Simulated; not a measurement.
# Bilayer P: surface electronic structure

Wanted: the bands by layer, the work function or ionisation potential, and valence spectra of bilayer P.

Calculated with an electronic-structure code; DFT, PBE, plane-wave PAW, default files, scalar-relativistic.

### 1. The structure

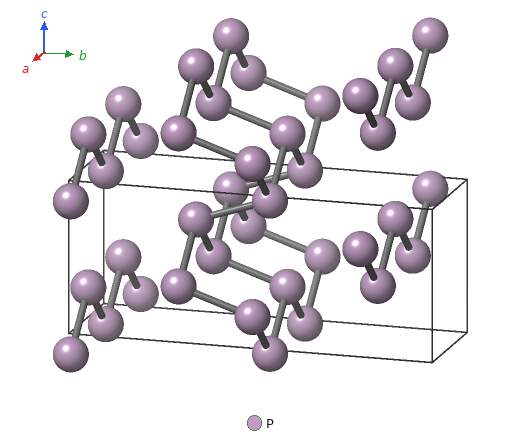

Start, viewed slightly off an axis; phosphorus pink. 2×1×2 cells are drawn. This picture shows the conventional cell, with its axes. Some periodic images of atoms are drawn too.

### 2. The crystal that the slab is cut from

The crystal itself, as given and without relaxation, is the reference for what the surface changes.

File input.yaml:

```yaml
crystal:
  lattice:
    - [1.6582, -5.242, 0.0]
    - [1.6582, 5.242, 0.0]
    - [0.0, 0.0, 4.3793]
  atoms:
    - { symbol: P, position: [0.39838, 0.60162, 0.41932] }
    - { symbol: P, position: [0.10162, 0.89838, 0.91932] }
    - { symbol: P, position: [0.60162, 0.39838, 0.58068] }
    - { symbol: P, position: [0.89838, 0.10162, 0.08068] }
kpoints:
  mp_grid: { grid: [8, 8, 6] }
scf:
  occupations: { method: fermi_dirac, width: 0.02 }
  n_extra_bands: 12
hamiltonian:
  xc: pbe
  pseudopotentials: { kind: paw }
output:
  forces: true
  stress: true
  efg: { contact_densities: true }
  dos:
    projected: true
    de: 0.05
    e_range: [-30, 12]
    nscf_kmesh: { grid: [12, 12, 10] }
```

Launch:

```console
> dft run input.yaml --threads 2 --pin off --max-ram 4096MiB --backend cpu --events-out ev --progress --plain --runs-dir out
```

Numbers of over 12 decimals in the logs are rounded to 6 here.

What it wrote:

```text
scf.n_extra_bands = 12 over 10 filled bands (N_el = 20.0): the run solves 22 bands
Engine: dft, aarch64-unknown-linux-gnu
Pseudopotentials: kind: paw
Pseudopotential: P, paw, valence charge 5, recommended cutoff 420 eV (normal), P.paw
Functional definition: PBE
  parameter kappa = 0.804
  parameter beta = 0.066725
  exchange = pbe_x(kappa = kappa, mu = beta*pi^2/3)
  correlation = pbe_c(beta = beta)
Crystal: 4 atoms, lattice volume = 76.132 Å³
Basis set: ecut = 420 eV, 1491 PW (Γ), exchange–correlation on 80×80×60 points (8 copies of the dense FFT grid, shifted against one another)
Bands: 22, of which v1, the nominal top of the filled ones, is band 10 counted from 1 (9 counted from 0)
Symmetry: 8 space group operations
Space group: Cmce (ITA 64), of the structure as read, at distance tolerance 4.2e-5 Å
k-points: 84 of 384
Non-local potential: P, projectors of the file, l = 0: 2, l = 1: 2, l = 2: 2
PAW form: soft (Blöchl's): semilocal exchange-correlation on the pseudo side does not see the compensation charge
PAW one-centre angular grid: P, 110 points (default); XC on 64 Gauss nodes
Initial density: superposition of atomic densities (neutral atoms: chi_scale 0, normalization atom), corrected by the library's trained network
Initial wavefunctions: pseudopotential atomic-orbital guess
Functional: x = pbe(κ = 0.804, μ = 0.219515), c = pbe(β = 0.066725)
SCF iter   1: F=—  HF=-3022.654576 eV  |F-HF|=—  |Δ(HF+E_count)|=         —  Δρ=2.06e-3  dr2=2.10e-3  ethr=1.77e-3  ⟨swp⟩=7.4  Hψ=12172  notcnv=0  defer=75
preconditioner: auto → none  [insulator: Δε(μ)=0.153 eV  Ē_g=12.264 eV  σ=0.020 eV  W_gap=0.96  n_scr=12 (ndim 8)  ℏωp=19.0 eV  f_vac=0.000  D(μ)=0.03/eV (n_scr^D=0)  ε∞_Penn≈3.4]
SCF iter   2: F=—  HF=-3022.654118 eV  |F-HF|=—  |Δ(HF+E_count)|=   4.58e-4  Δρ=1.04e-3  dr2=6.96e-4  ethr=1.05e-5  ⟨swp⟩=3.2  Hψ=4113  notcnv=0  defer=459
SCF iter   3: F=—  HF=-3022.654067 eV  |F-HF|=—  |Δ(HF+E_count)|=   5.15e-5  Δρ=4.57e-4  dr2=1.45e-4  ethr=3.48e-6  ⟨swp⟩=2.0  Hψ=1856  notcnv=0  defer=459
SCF iter   4: F=—  HF=-3022.654079 eV  |F-HF|=—  |Δ(HF+E_count)|=   1.23e-5  Δρ=1.44e-4  dr2=1.17e-5  ethr=7.27e-7  ⟨swp⟩=2.8  Hψ=2535  notcnv=0  defer=459
SCF iter   5: F=—  HF=-3022.654090 eV  |F-HF|=—  |Δ(HF+E_count)|=   1.07e-5  Δρ=5.07e-5  dr2=2.26e-6  ethr=5.84e-8  ⟨swp⟩=2.3  Hψ=2043  notcnv=0  defer=459
SCF iter   6: F=—  HF=-3022.654090 eV  |F-HF|=—  |Δ(HF+E_count)|=   1.67e-8  Δρ=1.57e-5  dr2=4.18e-7  ethr=1.13e-8  ⟨swp⟩=2.6  Hψ=2399  notcnv=0  defer=459
SCF iter   7: F=-3022.654090 eV  HF=-3022.654090 eV  |F-HF|=4.69e-8  |Δ(HF+E_count)|=   1.19e-7  Δρ=6.11e-6  dr2=5.85e-8  ethr=5.00e-10  ⟨swp⟩=11.1  Hψ=10445  notcnv=0
SCF 1 converged in 7 iterations: F = -3022.654090 eV  dr2 = 5.85e-8
  greatest PAW one-centre occupation: 0.811 electrons in one spin orbital (limit 2), on the P atom at site 3 (counted from 0), in its partial waves of l = 0
NSCF: frozen V_eff on 258 k-points
SCF converged after 7 iterations
Free energy (F): -3022.654090 eV
Harris-Foulkes:  -3022.654090 eV  (|F-HF|=4.69e-8)
Internal energy: -3022.654029 eV  (E = F + TS)
E sigma→0 (E₀):  -3022.654059 eV
Entropy (-TS):   -0.000061 eV (-0.015 meV/atom)
Fermi energy:    7.739588 eV
--- Per-component energies (eV) ---
  E_band       = 17.198661
  E_kinetic    = 280.566184
  E_local      = -276.799596  (includes V_loc(G=0)·N_el)
  E_nonlocal   = 135.695849
  E_hartree    = 75.086869
  E_xc         = -245.372787
  E_vxc        = -242.313789  (∫ρ·V_xc dr)
  E_paw        = -2277.327696  (= ΣΔE_a)
  E_vpaw       = -30.121480  (= ΣTr[D̂ρ^β])
  E_aug_tail   = 0.000013  (compensation charges beyond the density's cutoff)
  E_ewald      = -714.502864
  E_smearing   = -0.000061  (= −TS)
  E_closure    = 0.000000  (closes the sum)
  Σ components = -3022.654090   (vs F -3022.654090, Δ=0.00e0)
--- Forces (eV/Å), atoms counted from 1 ---
  atom   1  P      0.00000000     0.09548890     0.05436473
  atom   2  P      0.00000000    -0.09548890     0.05436473
  atom   3  P      0.00000000    -0.09548890    -0.05436473
  atom   4  P      0.00000000     0.09548890    -0.05436473
  max |Σ_I F_I| component: 2.08e-17 eV/Å
--- Stress (GPa, compression-positive) ---
        1.649756       0.000000       0.000000
        0.000000       2.717338       0.000000
        0.000000       0.000000       1.972057
  P = ⅓ Tr σ = 2.1131 GPa (21.131 kbar)
--- PAW observables at the nuclei: V_zz in 10²¹ V/m², potentials from the cell's mean, atoms counted from 1 ---
  atom   1  P  V_zz =    -7.559841   η = 0.0422   by run symmetry: allowed
            electrostatic potential = -1493.031941 V   contact ρ = 16026.602995 e/Å³
  atom   2  P  V_zz =    -7.559841   η = 0.0422   by run symmetry: allowed
            electrostatic potential = -1493.031941 V   contact ρ = 16026.602995 e/Å³
  atom   3  P  V_zz =    -7.559841   η = 0.0422   by run symmetry: allowed
            electrostatic potential = -1493.031941 V   contact ρ = 16026.602995 e/Å³
  atom   4  P  V_zz =    -7.559841   η = 0.0422   by run symmetry: allowed
            electrostatic potential = -1493.031941 V   contact ρ = 16026.602995 e/Å³
--- Band table (eV; the first three rows and the last of 84) ---
  k-point 0: bands = [... 6 lower, 3.5994, 4.8064, 5.0828, 6.2872, 8.3968, 8.7542, 9.5192, 10.6493, ... 8 higher]
  k-point 1: bands = [... 6 lower, 3.7166, 5.0367, 5.4009, 5.8419, 8.7702, 9.3046, 9.5221, 10.3404, ... 8 higher]
  k-point 2: bands = [... 6 lower, 4.0395, 4.8448, 4.8953, 6.9630, 8.7991, 9.1425, 10.0038, 10.9962, ... 8 higher]
  k-point 83: bands = [... 6 lower, 5.0625, 5.0625, 6.0168, 6.0168, 9.0341, 9.0341, 10.2300, 10.2300, ... 8 higher]
```

It took 12 s on 2 threads of Arm Neoverse V1, shared host; peak memory 0.45 GiB; 23 s of CPU time.

In the SCF lines HF is the Harris–Foulkes energy and dr2 the Hartree energy of the density residual, in eV; the loop may stop once dr2 is under the threshold and the program's other checks hold. Hψ counts applications of the Hamiltonian.

Numbers from this step:

* free energy: -3022.6541 eV
* Fermi energy: 7.740 eV
* gap by band count: 0.1562 eV
* symmetry operations: 8
* pressure: 2.113 GPa
* zero of energy: Fermi level
* share of occupied states in no projected shell: 0.0157 of the occupied states in the window
* DOS at the Fermi level: 0.0249 states/eV/cell

The DOS has structure finer than the step of the table below, so its rows give means over 1 eV, whole bins alone (the curve runs from -17.4 to 7.88 eV). Peaks (eV: height): total -5.7: 3.03, -1.9: 3.03, 1.7: 3.78, 2.1: 3.52, 3.5: 3.06, 6.4: 3.79, 7.7: 3.54; P 3p -5.7: 2.72, -4.2: 2.40, -3.7: 2.55, -1.8: 2.50, 1.7: 2.65, 2.1: 2.61, 2.5: 2.62; P 3s -12.6: 1.29, -9.7: 1.42, -5.4: 0.379, -1.9: 0.462, 1.7: 0.507.

The DOS by E, zero at the Fermi level; means over each step; values in states/eV/cell:

| E (eV) | total | P 3p | P 3s |
| --- | --- | --- | --- |
| -16 | 0.251 | 0.0423 | 0.208 |
| -15 | 0.825 | 0.209 | 0.613 |
| -14 | 1.01 | 0.286 | 0.715 |
| -13 | 1.45 | 0.389 | 1.05 |
| -12 | 0.469 | 0.139 | 0.328 |
| -11 | 0.555 | 0.212 | 0.338 |
| -10 | 1.64 | 0.650 | 0.972 |
| -9 | 0.777 | 0.345 | 0.424 |
| -8 | 0.528 | 0.261 | 0.261 |
| -7 | 0.818 | 0.647 | 0.159 |
| -6 | 2.25 | 2.01 | 0.204 |
| -5 | 1.76 | 1.45 | 0.276 |
| -4 | 2.51 | 2.19 | 0.265 |
| -3 | 1.93 | 1.67 | 0.197 |
| -2 | 2.38 | 1.96 | 0.355 |
| -1 | 0.813 | 0.679 | 0.108 |
| 0 | 0.280 | 0.215 | 0.0416 |
| 1 | 1.98 | 1.39 | 0.299 |
| 2 | 3.27 | 2.38 | 0.357 |
| 3 | 2.82 | 2.08 | 0.209 |
| 4 | 2.09 | 1.38 | 0.144 |
| 5 | 1.72 | 0.844 | 0.0858 |
| 6 | 2.32 | 0.538 | 0.0683 |
| 7 | 2.56 | 0.463 | 0.0587 |

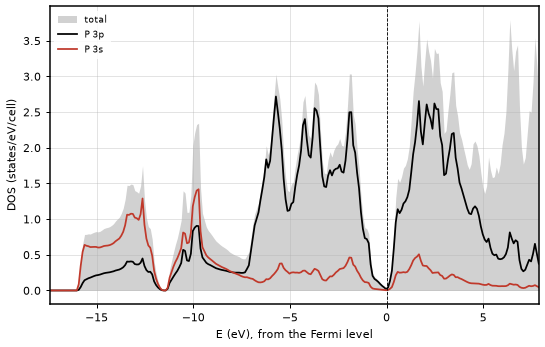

DOS against E.

The spectra weight each projected shell by its atomic cross section (Dirac–Hartree–Slater) and angular factor, for linear light with the analyser at 0° from the polarisation. Broadening, on top of any smearing of the DOS itself: a Gaussian of 0.45 eV and a Lorentzian of 0.2 eV plus 0 times the binding energy (full widths), Fermi edge at 300 K. Curves are cut 10 eV under the photon energy, above any shell that the free atom's threshold puts out of reach, or at the lower edge of the window: 11.2 eV at 21.2 eV, 17.4 eV at 100 eV, 17.4 eV at 600 eV, 17.4 eV at 1486.7 eV and 17.4 eV at 9251.7 eV. Dipole terms alone, which is rough above 3 keV; no background, satellites or final-state effects.

Share of each shell in the spectrum's area (%), by photon energy:

| shell | 21.2 eV | 100 eV | 600 eV | 1486.7 eV | 9251.7 eV |
| --- | --- | --- | --- | --- | --- |
| P 3s | 5.9 | 36.1 | 57.4 | 77.1 | 96.6 |
| P 3p | 94.1 | 63.9 | 42.6 | 22.9 | 3.4 |

The DOS rests on a finite mesh, so a small value at the Fermi level is uncertain. At the Fermi level the DOS is 0.02 states/eV a cell, a small value.

### 3. Relaxation

System of this step: P. The cell holds 8 atoms: 8 P. Its edges and angles: a = 4.379 Å, b = 3.316 Å, c = 22.373 Å, α = 90.0°, β = 90.0°, γ = 90.0°. It derives from P. How the cell was made: sheets cut from a layered crystal; 2 sheets. Regions: L1, 2 atoms (2 P); L2, 2 atoms (2 P); L3, 2 atoms (2 P); rest, 2 atoms (2 P). Vacuum lies along c.

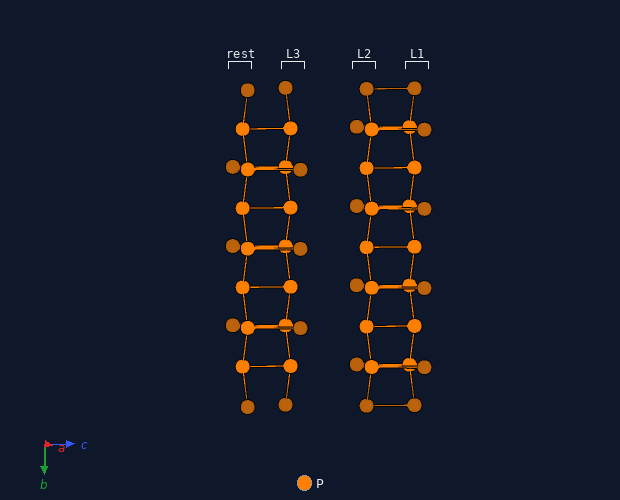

The cell of this step (phosphorus orange). 1×3×1 cells are drawn. Some periodic images of atoms are drawn too.

Levels and vacuum steps follow bond lengths, so the atoms are relaxed first. A dispersion term is on, which sets the spacing of the sheets.

File input.yaml:

```yaml
crystal:
  lattice:
    - [4.3793, 0.0, 0.0]
    - [0.0, 3.3164, 0.0]
    - [0.0, 0.0, 22.37276816]
  atoms:
    - { symbol: P, position: [0.41932, 0.5, 0.664771031] }
    - { symbol: P, position: [0.08068, 0.0, 0.664771031] }
    - { symbol: P, position: [0.91932, 0.0, 0.569531669] }
    - { symbol: P, position: [0.58068, 0.5, 0.569531669] }
    - { symbol: P, position: [0.41932, 0.0, 0.430468331] }
    - { symbol: P, position: [0.08068, 0.5, 0.430468331] }
    - { symbol: P, position: [0.91932, 0.5, 0.335228969] }
    - { symbol: P, position: [0.58068, 0.0, 0.335228969] }
kpoints:
  mp_grid: { grid: [6, 6, 1] }
scf:
  occupations: { method: fermi_dirac, width: 0.02 }
  n_extra_bands: 8
hamiltonian:
  xc: pbe
  pseudopotentials: { kind: paw }
  dispersion: d3bj
output:
  forces: true
  write_potential: true
  volumetric_format: []
relax:
  f_tol: 0.03
  max_steps: 45
```

What it wrote:

```text
[...]
Crystal: 8 atoms, lattice volume = 324.931 Å³
Basis set: ecut = 420 eV, 6403 PW (Γ), exchange–correlation on 60×48×300 points (8 copies of the dense FFT grid, shifted against one another)
Bands: 28, of which v1, the nominal top of the filled ones, is band 20 counted from 1 (19 counted from 0)
Symmetry: 8 space group operations
[...]
k-points: 16 of 36
[...]
SCF iter   1: F=—  HF=-6047.724481 eV  |F-HF|=—  |Δ(HF+E_count)|=         —  Δρ=1.88e-3  dr2=9.73e-2  ethr=1.77e-3  ⟨swp⟩=10.2  Hψ=3125  notcnv=0
[...]
SCF iter   6: F=-6047.714321 eV  HF=-6047.714321 eV  |F-HF|=5.48e-8  |Δ(HF+E_count)|=   1.03e-6  Δρ=9.68e-6  dr2=4.58e-7  ethr=2.15e-8  ⟨swp⟩=11.3  Hψ=4106  notcnv=0
SCF 1 converged in 6 iterations: F = -6047.714321 eV  dr2 = 4.58e-7
[...]
relax step   1: F+E_penalty+E_count = -6047.71432108 eV  Δ(F+E_penalty+E_count) = +0.000e0 eV  max|allowed force component| = 7.037e-2 eV/Å  Δτ_max = 0.0000 Å  (6 SCF iters, dr2 threshold 2.25e-5 eV, accepted)
[...]
iter 1 solved again at ethr=6.51e-4 eV; its pass at ethr=3.10e-3 eV (dr2=2.60e-1 eV) is discarded
[...]
SCF iter   8: F=-6047.690758 eV  HF=-6047.690758 eV  |F-HF|=1.35e-9  |Δ(HF+E_count)|=   2.35e-7  Δρ=2.00e-6  dr2=2.40e-8  ethr=2.50e-10  ⟨swp⟩=10.9  Hψ=3427  notcnv=0
SCF 2 converged in 8 iterations: F = -6047.690758 eV  dr2 = 2.40e-8
[...]
relax step   2: F+E_penalty+E_count = -6047.69075835 eV  Δ(F+E_penalty+E_count) = +2.356e-2 eV  max|allowed force component| = 1.103e-1 eV/Å  Δτ_max = 0.1934 Å  (8 SCF iters, rejected (line search))
SCF iter   1: F=—  HF=-6047.732583 eV  |F-HF|=—  |Δ(HF+E_count)|=         —  Δρ=6.26e-3  dr2=7.34e-2  ethr=1.73e-3  ⟨swp⟩=5.6  Hψ=1781  notcnv=0  defer=48
[...]
SCF iter   7: F=-6047.724394 eV  HF=-6047.724394 eV  |F-HF|=7.76e-9  |Δ(HF+E_count)|=   1.03e-7  Δρ=2.67e-6  dr2=4.16e-8  ethr=2.50e-10  ⟨swp⟩=11.7  Hψ=3600  notcnv=0
SCF 3 converged in 7 iterations: F = -6047.724394 eV  dr2 = 4.16e-8
relax step   3: F+E_penalty+E_count = -6047.72439360 eV  Δ(F+E_penalty+E_count) = -1.007e-2 eV  max|allowed force component| = 4.165e-2 eV/Å  Δτ_max = 0.0942 Å  (7 SCF iters, accepted)
[...]
relax step   4: F+E_penalty+E_count = -6047.72248836 eV  Δ(F+E_penalty+E_count) = +1.905e-3 eV  max|allowed force component| = 1.059e-1 eV/Å  Δτ_max = 0.0149 Å  (6 SCF iters, rejected (line search))
SCF iter   1: F=—  HF=-6047.725121 eV  |F-HF|=—  |Δ(HF+E_count)|=         —  Δρ=4.35e-4  dr2=4.96e-4  ethr=1.11e-5  ⟨swp⟩=4.2  Hψ=1443  notcnv=0  defer=50
[...]
SCF iter   6: F=-6047.725056 eV  HF=-6047.725056 eV  |F-HF|=1.17e-9  |Δ(HF+E_count)|=   2.47e-8  Δρ=8.65e-7  dr2=4.78e-9  ethr=2.50e-10  ⟨swp⟩=10.3  Hψ=3232  notcnv=0
SCF 5 converged in 6 iterations: F = -6047.725056 eV  dr2 = 4.78e-9
relax step   5: F+E_penalty+E_count = -6047.72505636 eV  Δ(F+E_penalty+E_count) = -6.628e-4 eV  max|allowed force component| = 8.272e-3 eV/Å  Δτ_max = 0.0073 Å  (6 SCF iters, accepted)
NSCF: frozen V_eff on 16 k-points
the band table was solved once a step of the walk had ended and its energy, with any forces and stress, was formed, with the checks that follow a solve (2929 applications of the Hamiltonian). They found nothing against the state; the energy, forces and stress were not computed again (output.eigenvalues in the input reference)
SCF converged after 6 iterations
Free energy (F): -6047.725056 eV
[...]
Internal energy: -6047.724940 eV  (E = F + TS)
E sigma→0 (E₀):  -6047.724998 eV
Entropy (-TS):   -0.000116 eV (-0.015 meV/atom)
Fermi energy:    1.308184 eV
[...]
--- Forces (eV/Å), atoms counted from 1 ---
  atom   1  P      0.00369767     0.00000000     0.00656727
  atom   2  P     -0.00369767     0.00000000     0.00656727
  atom   3  P      0.00827164     0.00000000     0.00812674
  atom   4  P     -0.00827164     0.00000000     0.00812674
  atom   5  P      0.00827164     0.00000000    -0.00812674
  atom   6  P     -0.00827164     0.00000000    -0.00812674
  atom   7  P      0.00369767     0.00000000    -0.00656727
  atom   8  P     -0.00369767     0.00000000    -0.00656727
  max |Σ_I F_I| component: 5.55e-17 eV/Å
--- Band table (eV; the first three rows and the last of 16) ---
  k-point 0: bands = [... 16 lower, -1.0444, -0.9480, 0.1972, 1.2127, 1.4478, 1.9780, 2.0329, 2.2872, ... 4 higher]
  k-point 1: bands = [... 16 lower, -1.3296, -0.7804, 0.2271, 0.8314, 1.7249, 2.1535, 2.7767, 2.9047, ... 4 higher]
  k-point 2: bands = [... 16 lower, -1.3616, -0.9104, -0.4508, -0.3300, 1.4200, 1.6347, 2.6230, 2.7006, ... 4 higher]
  k-point 15: bands = [... 16 lower, -0.7671, -0.7671, -0.7671, -0.7671, 3.1719, 3.1719, 3.1719, 3.1719, ... 4 higher]
--- Relaxed structure (5 steps of the walk, 3 accepted, 0 SCFs on fresh bases) ---
  F+E_penalty+E_count = -6047.72505636 eV   max|allowed force component| = 8.272e-3 eV/Å
  atoms:
    - { symbol: P, position: [0.419329, 0.5, 0.660976] }
    - { symbol: P, position: [0.080671, 0, 0.660976] }
    - { symbol: P, position: [0.919948, 0, 0.565611] }
    - { symbol: P, position: [0.580052, 0.5, 0.565611] }
    - { symbol: P, position: [0.419948, 0, 0.434389] }
    - { symbol: P, position: [0.080052, 0.5, 0.434389] }
    - { symbol: P, position: [0.919329, 0.5, 0.339024] }
    - { symbol: P, position: [0.580671, 0, 0.339024] }
```

Elapsed: 24 s, on 2 threads; peak memory 0.54 GiB.

The steps of the relaxation:

| step | energy less that of the first step (eV) | largest force component (eV/Å) |
| --- | --- | --- |
| 1 | 0.0000 | 0.0704 |
| 2 | 0.0236 | 0.1103 |
| 3 | -0.0101 | 0.0417 |
| 4 | -0.0082 | 0.1059 |
| 5 | -0.0107 | 0.0083 |

Relaxation steps 2, 4 were tried and not accepted.

The run keeps the 8 symmetry operations that it works with, so distortions that break them were not tested.

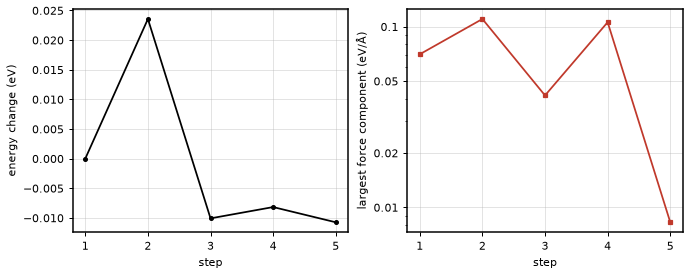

Energy and largest force along the relaxation.

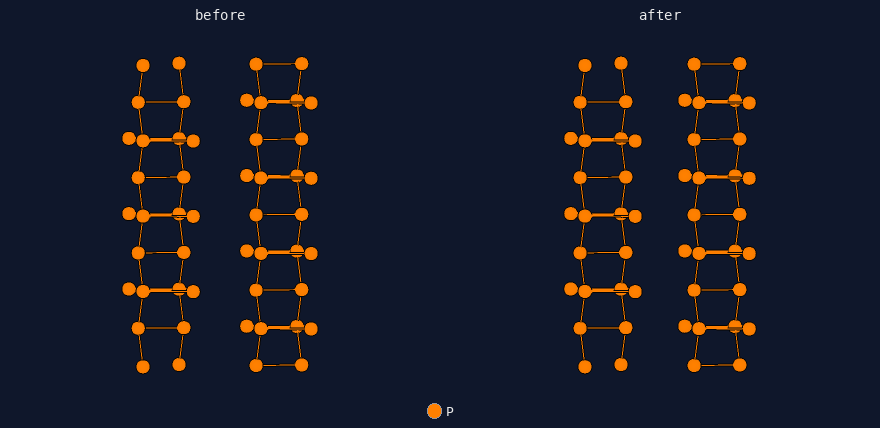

The structure before and after the relaxation, drawn at the same scale.

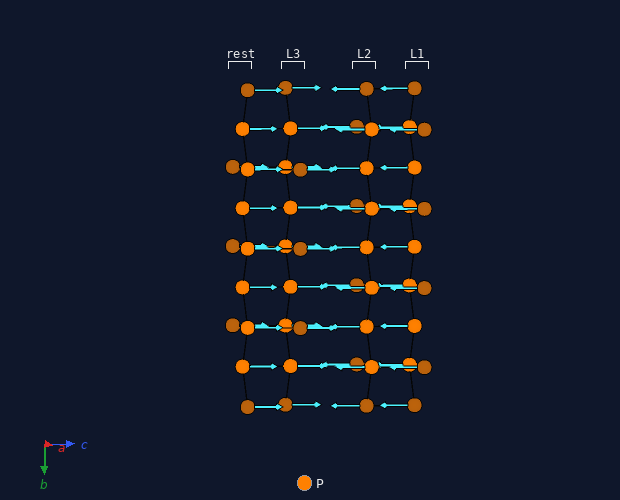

Displacements in the relaxation, exaggerated; the longest in the cell stands for 0.09 Å. 1×3×1 cells are drawn. Some periodic images of atoms are drawn too.

The atoms that moved most (Å):

| atom | dx | dy | dz | length |
| --- | --- | --- | --- | --- |
| P6 | -0.003 | 0.000 | 0.088 | 0.088 |
| P5 | 0.003 | 0.000 | 0.088 | 0.088 |
| P4 | -0.003 | 0.000 | -0.088 | 0.088 |
| P3 | 0.003 | 0.000 | -0.088 | 0.088 |
| P1 | 0.000 | 0.000 | -0.085 | 0.085 |
| P2 | 0.000 | 0.000 | -0.085 | 0.085 |
| P7 | 0.000 | 0.000 | 0.085 | 0.085 |
| P8 | 0.000 | 0.000 | 0.085 | 0.085 |

This step gave:

```yaml
free_energy: -6047.7251 eV
energy_at_zero_smearing: -6047.7250 eV
fermi_energy: 1.308 eV
gap_by_band_count: 0.2074 eV
work_function_upper_face: 4.351 eV
work_function_lower_face: 4.351 eV
```

The relaxation ends 1.3 meV an atom lower, with a largest force component of 0.0083 eV/Å.

(Part 1 of 3 ends here.)

[Logs are printed without paths, hosts, clocks, repeated set-up lines and the standing remarks that a program may print on its own settings, such as how far it seeks lower states.]

[Hosts, paths, dates, database ids (printed as entryN), source tags and the programs' standing remarks are cut or masked in the printed files.]

[Maps of the electrostatic potential energy from the program leave out the sawtooth potential of an applied field or a dipole correction, so their vacuum need not be flat; work functions include it.]
